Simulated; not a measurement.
## C: 7 runs along one coordinate

System: C (P6₃/mmc, 12 atoms in the cell).
Method: DFT LDA, scalar-relativistic, plane waves, PAW, PAW set soft_1, no spin polarisation.

The 7 runs differ only in the geometry, by a strain of the cell at fixed fractional positions. Against run 4, the strain is εxy = η, εxz = η and εyz = η. The structure derives from an entry of the Crystallography Open Database.

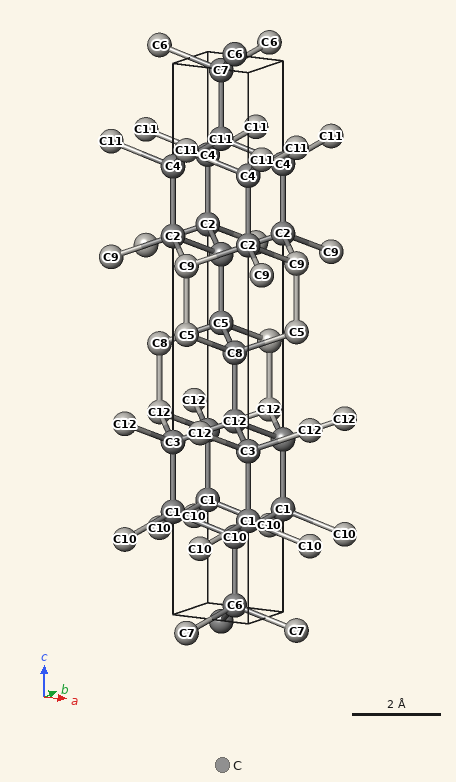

Figure 1. The structure of run 4 (ball-and-stick view of the cell of the calculation, seen slightly off an axis; neighbours outside the cell are drawn fainter; atoms are numbered from 1 in the order of the input).

## Input of run 4
```yaml
crystal:
  lattice:
    - [2.5669024021, 0.0, 0.0]
    - [-1.283451201, 2.2230026893, 0.0]
    - [0.0, 0.0, 12.6605496603]
  atoms:
    - { symbol: C, position: [0.0, 0.0, 0.1868599868] }
    - { symbol: C, position: [0.0, 0.0, 0.6868599868] }
    - { symbol: C, position: [0.0, 0.0, 0.3131400132] }
    - { symbol: C, position: [0.0, 0.0, 0.8131400132] }
    - { symbol: C, position: [0.3333333333, 0.6666666667, 0.5207718743] }
    - { symbol: C, position: [0.6666666667, 0.3333333333, 0.0207718743] }
    - { symbol: C, position: [0.3333333333, 0.6666666667, 0.9792281257] }
    - { symbol: C, position: [0.6666666667, 0.3333333333, 0.4792281257] }
    - { symbol: C, position: [0.3333333333, 0.6666666667, 0.6450609412] }
    - { symbol: C, position: [0.6666666667, 0.3333333333, 0.1450609412] }
    - { symbol: C, position: [0.3333333333, 0.6666666667, 0.8549390588] }
    - { symbol: C, position: [0.6666666667, 0.3333333333, 0.3549390588] }
basis:
  ecutwfc: 520.0
kpoints:
  mp_grid: { grid: [12, 12, 2] }
hamiltonian:
  xc: lda
  pseudopotentials: { kind: paw, paw: { folder: soft_1 } }
scf:
  occupations: { method: gaussian, width: 0.05 }
output:
  forces: true
  stress: true
  eigenvalues: true
```

Command:
```bash
dft run input.yaml --threads 2 --pin off --max-ram 4096MiB --backend cpu --events-out ev --progress --plain --runs-dir out
```

Run 3 differs from it as follows:
```diff
-    - [2.5669024021, 0.0, 0.0]
-    - [-1.283451201, 2.2230026893, 0.0]
-    - [0.0, 0.0, 12.6605496603]
+    - [2.5669024021, -0.045730737, -0.045730737]
+    - [-1.323055181, 2.2458680578, -0.0167386115]
+    - [-0.2255544527, -0.2255544527, 12.6605496603]
```

## Results, with one run withheld

| run | strain parameter η (%) | free energy per atom, from the lowest run given (meV) | pressure (GPa) | gap on the mesh (eV) |
| --- | --- | --- | --- | --- |
| 1 | −5.3398 | 291.94 | −25.60 | 1.35 |
| 2 | −3.5583 | 127.41 | −31.09 | 2.41 |
| 3 | −1.7816 | ? | ? | ? |
| 4 | 0.0000 | 0.00 | −35.25 | 4.26 |
| 5 | 1.7816 | 30.49 | −34.27 | 3.68 |
| 6 | 3.5583 | 120.02 | −31.40 | 2.96 |
| 7 | 5.3398 | 266.88 | −26.66 | 2.20 |

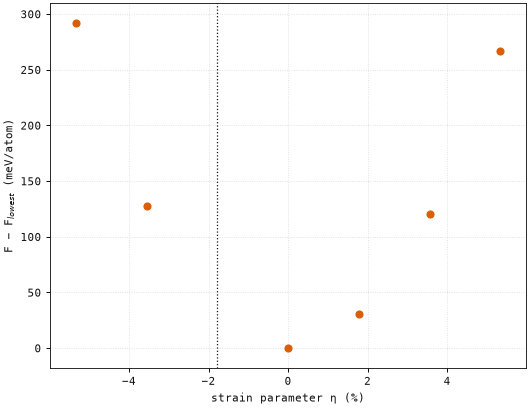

Figure 2. Free energy per atom of the runs given; the dotted line marks run 3.

Estimate the energy of run 3 from the others.

A cubic polynomial in the coordinate, fitted to the 6 runs given, misses them by at most 0.21 meV per atom. With x = η − 0.2969, it reads F = 0.66057 + 5.8112 x + 9.7296 x² − 0.082728 x³ (meV per atom). At run 3 it gives 31.36 meV per atom, and the run itself gives 31.42. The fit has its minimum at η = −0.0006 %. The gap on the mesh lies between 1.35 eV (run 1) and 4.26 eV (run 4); run 3 has 3.44 eV. These are gaps of this functional on this mesh, which can miss the band edges; they aren't the measured gap.

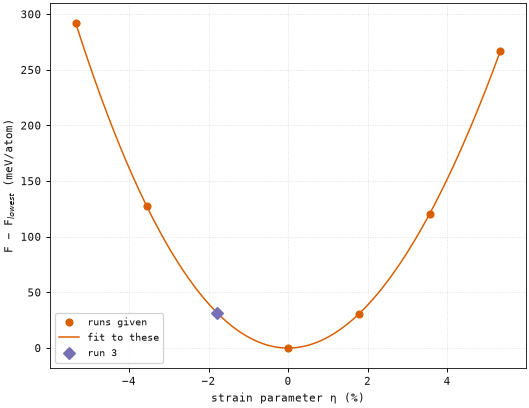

Figure 3. The fit and the withheld run.

## Output, shortened to warnings, some set-up lines, iterations and results (run 3)
```
Warning: [file] the record states the generating functional pbe (its physics header spells it `PBE`), which answers neither for hamiltonian.xc's functional nor for the lda family's — results may be inconsistent (PPs are generated against a specific XC)
Basis set: ecut = 520 eV, 1955 PW (Γ)
Symmetry: 2 space group operations
k-points: 148 of 288
Initial density: superposition of atomic densities (chi_scale 0.1, normalization cell)
[...]
SCF iter   1: F=—  HF=-2918.229071 eV  |F-HF|=—  |Δ(HF+E_count)|=         —  Δρ=1.26e-1  dr2=8.20e0  ethr=3.10e-3  ⟨swp⟩=6.1  Hψ=23726  notcnv=0  defer=80
SCF iter   2: F=—  HF=-2915.229657 eV  |F-HF|=—  |Δ(HF+E_count)|=    3.00e0  Δρ=5.09e-2  dr2=1.20e0  ethr=3.10e-3  ⟨swp⟩=2.8  Hψ=11524  notcnv=0  defer=864
SCF iter   3: F=—  HF=-2914.800408 eV  |F-HF|=—  |Δ(HF+E_count)|=   4.29e-1  Δρ=4.43e-3  dr2=4.61e-3  ethr=2.50e-3  ⟨swp⟩=2.1  Hψ=8638  notcnv=0  defer=864
SCF iter   4: F=—  HF=-2914.801054 eV  |F-HF|=—  |Δ(HF+E_count)|=   6.46e-4  Δρ=3.89e-4  dr2=2.75e-4  ethr=9.60e-6  ⟨swp⟩=2.4  Hψ=7970  notcnv=0  defer=420
SCF iter   5: F=—  HF=-2914.800986 eV  |F-HF|=—  |Δ(HF+E_count)|=   6.81e-5  Δρ=1.01e-4  dr2=4.93e-6  ethr=5.73e-7  ⟨swp⟩=2.1  Hψ=6959  notcnv=0  defer=420
SCF iter   6: F=—  HF=-2914.800986 eV  |F-HF|=—  |Δ(HF+E_count)|=   2.87e-7  Δρ=3.00e-5  dr2=1.46e-7  ethr=1.03e-8  ⟨swp⟩=2.3  Hψ=7307  notcnv=0  defer=420
SCF iter   7: F=-2914.800986 eV  HF=-2914.800986 eV  |F-HF|=4.28e-9  |Δ(HF+E_count)|=   1.08e-7  Δρ=3.46e-6  dr2=6.27e-9  ethr=2.08e-10  ⟨swp⟩=10.9  Hψ=22012  notcnv=0
SCF 1 converged in 7 iterations: F = -2914.800986 eV  dr2 = 6.27e-9
SCF converged after 7 iterations
Free energy (F): -2914.800986 eV
Harris-Foulkes:  -2914.800986 eV  (|F-HF|=4.28e-9)
Internal energy: -2914.800986 eV  (E = F + TS)
E sigma→0 (E₀):  -2914.800986 eV
Fermi energy:    14.131101 eV
--- Per-component energies (eV) ---
  E_band       = 168.227051
  E_kinetic    = 1053.497655
  E_local      = -701.634604  (includes V_loc(G=0)·N_el)
  E_nonlocal   = 284.544362
  E_hartree    = 163.370220
  E_xc         = -561.764750
  E_vxc        = -695.239512  (∫ρ·V_xc dr)
  E_paw        = -1107.450722  (= ΣΔE_a)
  E_vpaw       = -99.681273  (= ΣTr[D̂ρ^β])
  E_aug_tail   = -0.000000  (compensation charges beyond the density's cutoff)
  E_ewald      = -2046.117136
  E_core_change = 0.753990  (= ΣΔE_core)
  E_smearing   = -0.000000  (= −TS)
  E_closure    = 0.000000  (closes the sum)
  Σ components = -2914.800986   (vs F -2914.800986, Δ=0.00e0)
--- Forces (eV/Å), atoms counted from 1 ---
  atom   1  C      0.02290038     0.04996519    -0.06106930
  atom   2  C      0.14183333     0.10724521     0.01131418
  atom   3  C     -0.14183333    -0.10724521    -0.01131418
  atom   4  C     -0.02290038    -0.04996519     0.06106930
  atom   5  C      0.05634975     0.06568054     0.05575499
  atom   6  C      0.02506779     0.00833147    -0.00067059
  atom   7  C     -0.02506779    -0.00833147     0.00067059
  atom   8  C     -0.05634975    -0.06568054    -0.05575499
  atom   9  C     -0.04396992    -0.06394819    -0.02795244
  atom  10  C     -0.03643841    -0.00879980     0.02577354
  atom  11  C      0.03643841     0.00879980    -0.02577354
  atom  12  C      0.04396992     0.06394819     0.02795244
  max |Σ_I F_I| component: 1.39e-17 eV/Å
--- Stress (GPa, compression-positive) ---
      -34.249096      16.872059      15.732454
       16.872059     -34.003109      15.705708
       15.732454      15.705708     -34.450542
  P = ⅓ Tr σ = -34.2342 GPa (-342.342 kbar)
```

Warnings of the run: the PAW datasets were made with another functional.

Run times: 7 timed runs behind this (LDA single point; inputs of 12 atoms) took 6.8 to 26 s of wall time each (median 25 s), on 2 threads of Arm Neoverse N1. The hosts were shared, so the times are rough. The program was a development build.
